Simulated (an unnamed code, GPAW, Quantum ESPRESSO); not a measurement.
# Bands by layer and vacuum level of monolayer H-WS2, part 4 of 7

Aim: the bands that angle-resolved photoemission would see on monolayer H-WS2, and the vacuum level. Spin–orbit coupling is left out of the bands unless a step names it.

What experiments report for this system:
- Band energy, valence band maximum at K against Fermi level: -1.7 eV (nano-ARPES; single layer reference; relative to Fermi level, so depends on doping and substrate; literature references cited alongside). “Unidirectional Rashba Spin Splitting in Single Layer WS2(1-x)Se2x alloy”, 2022, arxiv:2212.03248.
- Band energy, top valence band at Gamma, binding energy below Fermi level: 1.91 eV (nanoARPES, EDC fit; single-layer region of CVD island on bilayer graphene/SiC; 300 K; Additional peak between bilayer WS2 bands, attributed to a single-layer region; energy relative to Fermi level depends on substrate and doping). “Nanoscale patterning of quasiparticle band alignment”, 2019, arxiv:1903.05345.
- Band energy, valence band maximum at K above the local valence band maximum at Gamma: 0.2 eV (k-resolved PEEM (microARPES), EDC fits; transferred single layer; same offset found on SiO2, TiO2 and hBN; one value quoted for all three substrates (hBN, SiO2, TiO2); bands strongly broadened on the oxides). “Imaging microscopic electronic contrasts at the interface of single-layer WS2 with oxide and boron nitride substrates”, 2019, arxiv:1903.10400.

unnamed code, Quantum ESPRESSO 7.5 and GPAW 26.7.0; DFT, LDA, plane-wave PAW, default files, scalar-relativistic (the session's first sound run).

So far, gap on the k-mesh (eV): step 2 (the crystal that the slab is cut from) 1.27; step 3 (relaxing the atoms) 1.99.

### Step 5. Quantum ESPRESSO: self-consistent run

This step: DFT, LDA, plane waves, ultrasoft GBRV pseudopotentials, scalar-relativistic (Quantum ESPRESSO 7.5).

The main run's cell is run in Quantum ESPRESSO, with other potentials, to see which digits hang on the program.

Contents of scf.in:

```
&control
  calculation = 'scf'
  prefix = 'pes'
  outdir = './tmp'
  pseudo_dir = './pp'
  tprnfor = .true.
/
&system
  ibrav = 0
  nat = 3
  ntyp = 2
  ecutwfc = 40.0
  ecutrho = 200.0
  occupations = 'smearing'
  nbnd = 21
  smearing = 'fd'
  degauss = 0.00147
/
&electrons
  conv_thr = 1.8e-08
  mixing_beta = 0.3
  electron_maxstep = 120
  mixing_mode = 'local-TF'
/
ATOMIC_SPECIES
S 32.0600 s_lda_v1.4.uspp.F.UPF
W 183.8400 w_lda_v1.2.uspp.F.UPF
CELL_PARAMETERS angstrom
 3.098393414 0.000000000 -0.000000000
 -1.549196707 2.683287408 -0.000000000
 -0.000000000 -0.000000000 18.127251887
ATOMIC_POSITIONS crystal
S 0.666666667 0.333333333 0.586449276
W 0.333333333 0.666666667 0.500067896
S 0.666666667 0.333333333 0.413684472
K_POINTS automatic
12 12 1 0 0 0
```

The run is started by

```bash
OMP_NUM_THREADS=1 mpirun -n 4 pw.x -nk 4 -in scf.in > scf.out
```

Log:

```text
Program PWSCF v.7.5 starts

     This program is part of the open-source Quantum ESPRESSO suite
     for quantum simulation of materials; please cite
         "P. Giannozzi et al., J. Phys.:Condens. Matter 21 395502 (2009);
         "P. Giannozzi et al., J. Phys.:Condens. Matter 29 465901 (2017);
         "P. Giannozzi et al., J. Chem. Phys. 152 154105 (2020);
          URL
     in publications or presentations arising from this work. More details at

     Parallel version (MPI & OpenMP), running on       4 processor cores
     Number of MPI processes:                 4
     Threads/MPI process:                     1

     MPI processes distributed on     1 nodes
     164577 MiB available memory on the printing compute node when the environment starts

     Current dimensions of program PWSCF are:
     Max number of different atomic species (ntypx) = 10
     Max number of k-points (npk) =  40000
     Max angular momentum in pseudopotentials (lmaxx) =  4
     Message from routine setup:
     using ibrav=0 with symmetry is DISCOURAGED, use correct ibrav instead

     K-points division:     npool     =       4
     Subspace diagonalization in iterative solution of the eigenvalue problem:
     a serial algorithm will be used

     G-vector sticks info
     --------------------
     sticks:   dense  smooth     PW     G-vecs:    dense   smooth      PW
     Sum         475     379    121                48581    34751    6029

     Using Slab Decomposition

     bravais-lattice index     =            0
     lattice parameter (alat)  =       5.8551  a.u.
     unit-cell volume          =    1017.0266 (a.u.)^3
     number of atoms/cell      =            3
     number of atomic types    =            2
     number of electrons       =        26.00
     number of Kohn-Sham states=           21
     kinetic-energy cutoff     =      40.0000  Ry
     charge density cutoff     =     200.0000  Ry
     scf convergence threshold =      1.8E-08
     mixing beta               =       0.3000
     number of iterations used =            8  local-TF  mixing
     Exchange-correlation= SLA  PZ   NOGX NOGC
                           (   1   1   0   0   0   0   0)

     celldm(1)=   5.855115  celldm(2)=   0.000000  celldm(3)=   0.000000
     celldm(4)=   0.000000  celldm(5)=   0.000000  celldm(6)=   0.000000

     crystal axes: (cart. coord. in units of alat)
               a(1) = (   1.000000   0.000000  -0.000000 )
               a(2) = (  -0.500000   0.866025  -0.000000 )
               a(3) = (  -0.000000  -0.000000   5.850533 )

     reciprocal axes: (cart. coord. in units 2 pi/alat)
               b(1) = (  1.000000  0.577350  0.000000 )
               b(2) = (  0.000000  1.154701  0.000000 )
               b(3) = (  0.000000  0.000000  0.170925 )

     PseudoPot. # 1 for S  read from file:
     ./pp/s_lda_v1.4.uspp.F.UPF
     Pseudo is Ultrasoft + core correction, Zval =  6.0
     Generated by new atomic code, or converted to UPF format
     Using radial grid of  907 points,  6 beta functions with:
                l(1) =   0
                l(2) =   0
                l(3) =   1
                l(4) =   1
                l(5) =   2
                l(6) =   2
     Q(r) pseudized with  8 coefficients,  rinner =    1.300   1.300   1.300
                                                       1.300   1.300

     PseudoPot. # 2 for W  read from file:
     ./pp/w_lda_v1.2.uspp.F.UPF
     Pseudo is Ultrasoft + core correction, Zval = 14.0
     Generated by new atomic code, or converted to UPF format
     Using radial grid of  923 points,  8 beta functions with:
                l(1) =   0
                l(2) =   0
                l(3) =   0
                l(4) =   1
                l(5) =   1
                l(6) =   2
                l(7) =   2
                l(8) =   3
     Q(r) pseudized with  6 coefficients,  rinner =    1.350   1.350   1.350
                                                       1.350   1.350   1.350
                                                       1.350

     atomic species   valence    mass     pseudopotential
     S                 6.00    32.06000     S ( 1.00)
     W                14.00   183.84000     W ( 1.00)

      6 Sym. Ops. (no inversion) found

   Cartesian axes

     site n.     atom                  positions (alat units)
         1        S      tau(   1) = (   0.5000000   0.2886751   3.4310406  )
         2        W      tau(   2) = (  -0.0000000   0.5773503   2.9256636  )
         3        S      tau(   3) = (   0.5000000   0.2886751   2.4202745  )

     number of k points=    19  Fermi-Dirac smearing, width (Ry)=  0.0015
                       cart. coord. in units 2pi/alat
        k(    1) = (   0.0000000   0.0000000   0.0000000), wk =   0.0138889
        k(    2) = (   0.0000000   0.0962250   0.0000000), wk =   0.0833333
        k(    3) = (   0.0000000   0.1924501   0.0000000), wk =   0.0833333
        k(    4) = (   0.0000000   0.2886751   0.0000000), wk =   0.0833333
        k(    5) = (   0.0000000   0.3849002   0.0000000), wk =   0.0833333
        k(    6) = (   0.0000000   0.4811252   0.0000000), wk =   0.0833333
        k(    7) = (   0.0000000  -0.5773503   0.0000000), wk =   0.0416667
        k(    8) = (   0.0833333   0.1443376   0.0000000), wk =   0.0833333
        k(    9) = (   0.0833333   0.2405626   0.0000000), wk =   0.1666667
        k(   10) = (   0.0833333   0.3367877   0.0000000), wk =   0.1666667
        k(   11) = (   0.0833333   0.4330127   0.0000000), wk =   0.1666667
        k(   12) = (   0.0833333   0.5292377   0.0000000), wk =   0.1666667
        k(   13) = (   0.1666667   0.2886751   0.0000000), wk =   0.0833333
        k(   14) = (   0.1666667   0.3849002   0.0000000), wk =   0.1666667
        k(   15) = (   0.1666667   0.4811252   0.0000000), wk =   0.1666667
        k(   16) = (   0.1666667   0.5773503   0.0000000), wk =   0.0833333
        k(   17) = (   0.2500000   0.4330127   0.0000000), wk =   0.0833333
        k(   18) = (   0.2500000   0.5292377   0.0000000), wk =   0.1666667
        k(   19) = (   0.3333333   0.5773503   0.0000000), wk =   0.0277778

     Dense  grid:    48581 G-vectors     FFT dimensions: (  27,  27, 160)

     Smooth grid:    34751 G-vectors     FFT dimensions: (  24,  24, 144)

     Initial potential from superposition of free atoms

     starting charge      25.8997, renormalised to      26.0000

     negative rho (up, down):  6.305E-02 0.000E+00
     Starting wfcs are   21 randomized atomic wfcs

[...]
Davidson diagonalization with overlap
     ethr =  4.51E-06,  avg # of iterations =  2.5

     negative rho (up, down):  6.589E-02 0.000E+00

     total energy              =    -207.60478018 Ry
     estimated scf accuracy    <       0.00037522 Ry

     iteration #  8     ecut=    40.00 Ry     beta= 0.30
     Davidson diagonalization with overlap
     ethr =  1.44E-06,  avg # of iterations =  6.4

     negative rho (up, down):  6.639E-02 0.000E+00

     total energy              =    -207.60480963 Ry
     estimated scf accuracy    <       0.00016160 Ry

     iteration #  9     ecut=    40.00 Ry     beta= 0.30
     Davidson diagonalization with overlap
     ethr =  6.22E-07,  avg # of iterations =  1.9

     negative rho (up, down):  6.674E-02 0.000E+00

     total energy              =    -207.60487629 Ry
     estimated scf accuracy    <       0.00006784 Ry

     iteration # 10     ecut=    40.00 Ry     beta= 0.30
     Davidson diagonalization with overlap
     ethr =  2.61E-07,  avg # of iterations =  5.2

     negative rho (up, down):  6.640E-02 0.000E+00

     total energy              =    -207.60488911 Ry
     estimated scf accuracy    <       0.00000640 Ry

     iteration # 11     ecut=    40.00 Ry     beta= 0.30
     Davidson diagonalization with overlap
     ethr =  2.46E-08,  avg # of iterations =  2.5

     negative rho (up, down):  6.620E-02 0.000E+00

     total energy              =    -207.60489110 Ry
     estimated scf accuracy    <       0.00000115 Ry

     iteration # 12     ecut=    40.00 Ry     beta= 0.30
     Davidson diagonalization with overlap
     ethr =  4.43E-09,  avg # of iterations =  3.2

     negative rho (up, down):  6.619E-02 0.000E+00

     total energy              =    -207.60489141 Ry
     estimated scf accuracy    <       0.00000002 Ry

     iteration # 13     ecut=    40.00 Ry     beta= 0.30
     Davidson diagonalization with overlap
     ethr =  8.04E-11,  avg # of iterations =  6.3

     negative rho (up, down):  6.617E-02 0.000E+00

     End of self-consistent calculation

          k = 0.0000 0.0000 0.0000 (  4299 PWs)   bands (ev):

   -73.8506 -38.1678 -37.9117 -37.9117 -15.0547 -13.2991  -6.6724  -2.8486
    -2.8486  -2.3108  -1.5073  -1.5073  -0.2696   3.1172   3.1172   3.2931
     3.2931   5.1272   5.4782   5.7144   6.3756

          k = 0.0000 0.0962 0.0000 (  4301 PWs)   bands (ev):

   -73.8489 -38.1622 -37.9426 -37.9189 -14.9256 -13.2519  -6.5205  -3.1654
    -2.7197  -2.6799  -1.7080  -1.3568  -0.3018   2.9332   2.9962   3.1740
     3.3508   5.3425   5.6235   6.1219   6.6596

          k = 0.0000 0.1925 0.0000 (  4314 PWs)   bands (ev):

   -73.8444 -38.1469 -38.0265 -37.9382 -14.5576 -13.1177  -6.1153  -3.8892
    -3.3475  -2.3644  -2.1713  -1.3855  -0.5099   2.3891   2.9206   2.9864
     3.8772   5.7931   6.0423   6.7044   7.7023

          k = 0.0000 0.2887 0.0000 (  4328 PWs)   bands (ev):

   -73.8381 -38.1395 -38.1256 -37.9644 -14.0081 -12.9196  -5.7317  -4.5468
    -4.0740  -2.6801  -1.8823  -1.6869  -0.9950   2.2783   2.7385   3.3363
     4.4032   6.4116   6.6665   7.2212   8.0965

          k = 0.0000 0.3849 0.0000 (  4350 PWs)   bands (ev):

   -73.8319 -38.2504 -38.1042 -37.9908 -13.3791 -12.7002  -6.0331  -4.7559
    -4.5740  -3.1026  -1.9986  -1.4337  -1.3427   2.6112   2.7865   3.7928
     4.7627   6.7692   7.2200   7.4628   8.2113

          k = 0.0000 0.4811 0.0000 (  4360 PWs)   bands (ev):

   -73.8274 -38.3301 -38.0886 -38.0100 -12.8378 -12.5222  -6.5672  -5.2550
    -4.5532  -3.3749  -2.1866  -1.1713  -1.1558   3.0364   3.1496   4.0508
     4.9422   5.9369   7.4250   7.7310   8.9129

          k = 0.0000-0.5774 0.0000 (  4372 PWs)   bands (ev):

   -73.8257 -38.3592 -38.0829 -38.0170 -12.6135 -12.4525  -6.7977  -5.4396
    -4.6033  -3.4683  -2.2454  -1.0698  -0.9637   3.1928   3.5321   4.1013
     4.9933   5.2757   7.5582   7.9616   9.2277

          k = 0.0833 0.1443 0.0000 (  4298 PWs)   bands (ev):

   -73.8458 -38.1517 -37.9983 -37.9334 -14.6770 -13.1611  -6.2376  -3.6750
    -3.1185  -2.4894  -2.1802  -1.2199  -0.4189   2.5164   2.8835   2.9601
     3.7735   5.6601   5.9083   6.5799   7.4108

          k = 0.0833 0.2406 0.0000 (  4321 PWs)   bands (ev):

[...]
4.3446   6.2108   6.4467   7.1255   8.3321

          k = 0.0833 0.3368 0.0000 (  4350 PWs)   bands (ev):

[...]
4.7639   6.8994   7.1181   7.6058   8.0953

          k = 0.0833 0.4330 0.0000 (  4354 PWs)   bands (ev):

[...]
4.8553   6.6538   7.6331   7.6927   8.7277

          k = 0.0833 0.5292 0.0000 (  4355 PWs)   bands (ev):

[...]
4.6427   5.6097   8.0737   8.1709   9.2366

          k = 0.1667 0.2887 0.0000 (  4342 PWs)   bands (ev):

[...]
4.8447   6.8733   7.0796   7.7826   8.3101

          k = 0.1667 0.3849 0.0000 (  4354 PWs)   bands (ev):

[...]
5.1069   7.4288   7.7541   7.8018   8.5837

          k = 0.1667 0.4811 0.0000 (  4363 PWs)   bands (ev):

[...]
5.1018   6.3987   8.3559   8.4961   9.3596

          k = 0.1667 0.5774 0.0000 (  4372 PWs)   bands (ev):

   -73.8242 -38.3225 -38.0876 -38.0781 -12.4432 -12.3573  -6.3695  -5.7431
    -4.4550  -3.5659  -2.7899  -2.2272  -0.4318   2.8305   3.8419   3.8774
     5.0368   5.7690   8.7915   9.3636   9.4399

          k = 0.2500 0.4330 0.0000 (  4370 PWs)   bands (ev):

   -73.8257 -38.2770 -38.1029 -38.0828 -12.6510 -12.4170  -5.9645  -5.5461
    -4.1664  -3.7199  -3.4277  -1.9404  -0.6237   2.5337   3.4299   3.6751
     5.4473   6.9753   8.1611   8.5400   9.0519

          k = 0.2500 0.5292 0.0000 (  4361 PWs)   bands (ev):

   -73.8234 -38.2819 -38.1478 -38.0750 -12.3447 -12.2981  -5.9460  -5.9338
    -4.3814  -3.6673  -3.5195  -2.2860  -0.2681   2.4473   3.3836   4.0364
     5.7083   6.3988   7.8857   9.1134   9.9055

          k = 0.3333 0.5774 0.0000 (  4356 PWs)   bands (ev):

   -73.8225 -38.2460 -38.2025 -38.0720 -12.2463 -12.2327  -6.1169  -5.6038
    -4.7033  -3.8980  -3.3826  -2.4596  -0.0062   2.1032   3.2327   4.2879
     6.0399   6.6073   7.2740   9.2410  10.7246

     the Fermi energy is     0.9665 ev

!    total energy              =    -207.60489147 Ry
     estimated scf accuracy    <          5.7E-09 Ry
     smearing contrib. (-TS)   =       0.00000000 Ry
     internal energy E=F+TS    =    -207.60489147 Ry

     The total energy is F=E-TS. E is the sum of the following terms:
     one-electron contribution =   -1005.91625263 Ry
     hartree contribution      =     503.35219648 Ry
     xc contribution           =     -58.06058807 Ry
     ewald contribution        =     353.01975275 Ry

     convergence has been achieved in  13 iterations

     negative rho (up, down):  6.617E-02 0.000E+00

     Forces acting on atoms (cartesian axes, Ry/au):

     atom    1 type  1   force =     0.00000000    0.00000000    0.00615957
     atom    2 type  2   force =     0.00000000    0.00000000   -0.00002598
     atom    3 type  1   force =     0.00000000    0.00000000   -0.00613359

     Total force =     0.008693     Total SCF correction =     0.000018

     XML data file, charge density, pseudopotentials, collected wavefunctions

     Called by init_run:

     Called by electrons:

     Called by c_bands:

     Called by *egterg:

     Called by h_psi:

     General routines

     Parallel routines

=------------------------------------------------------------------------------=
   JOB DONE.
=------------------------------------------------------------------------------=
```

This step gave:

```
free energy       : -2824.6084 eV
Fermi energy      : 0.9665 eV
gap on the k-mesh : 1.987 eV
```

### Step 6. Quantum ESPRESSO: planar potential

pp.x writes the bare plus Hartree potential and average.x takes its planar mean, whose flat part in the vacuum is the vacuum level.

Contents of pp.in:

```
&inputpp
  prefix = 'pes'
  outdir = './tmp'
  filplot = 'v.dat'
  plot_num = 11
/
```

Contents of average.in:

```
1
v.dat
1.0
400
3
3.779
```

The run is started by

```bash
OMP_NUM_THREADS=1 pp.x -in pp.in > pp.out
OMP_NUM_THREADS=1 average.x < average.in > average.out
```

Log:

```text
[banner, memory and clock lines left out]
Program POST-PROC v.7.5 starts

          URL

     ./tmp/pes.save/

     IMPORTANT: XC functional enforced from input :
     Exchange-correlation= PZ
                           (   1   1   0   0   0   0   0)
     Any further DFT definition will be discarded
     Please, verify this is what you really want

     G-vector sticks info

     negative rho (up, down):  6.617E-02 0.000E+00

     Calling punch_plot, plot_num =  11
     Writing data to file  v.dat
     Message from routine chdens:
     namelist plot not found or invalid, exiting
```

Numbers from this step:

| Property | Result |
| --- | --- |
| ionisation potential, upper face | 5.914 eV |
| upper vacuum level less the lowest empty level (Kohn–Sham affinity) | 3.927 eV |
| ionisation potential, lower face | 5.914 eV |

From the valence-band maximum. The planar mean, electrostatic potential by z:

```tsv
z (Å)	planar mean, electrostatic potential (eV)
0	5.91
1	5.91
2	5.91
3	5.91
4	5.91
5	5.89
6	5.43
7	-4.72
8	-8.15
9	-12.6
10	-6.71
11	-8.36
12	5.19
13	5.88
14	5.91
15	5.91
16	5.91
17	5.91
18	5.91
```

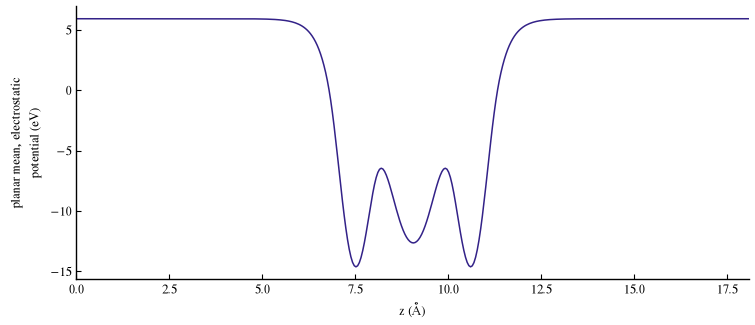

Planar mean, electrostatic potential against z.

(Continued in part 5 of 7.)

[Logs are printed without paths, hosts, clocks, repeated set-up lines and the standing remarks that a program may print on its own settings, such as how far it seeks lower states.]

[Hosts, paths, dates, database ids (printed as entryN), source tags and the programs' standing remarks are cut or masked in the printed files.]

[Maps of the electrostatic potential energy from the unnamed code leave out the sawtooth potential of an applied field or a dipole correction, so their vacuum need not be flat; work functions include it.]
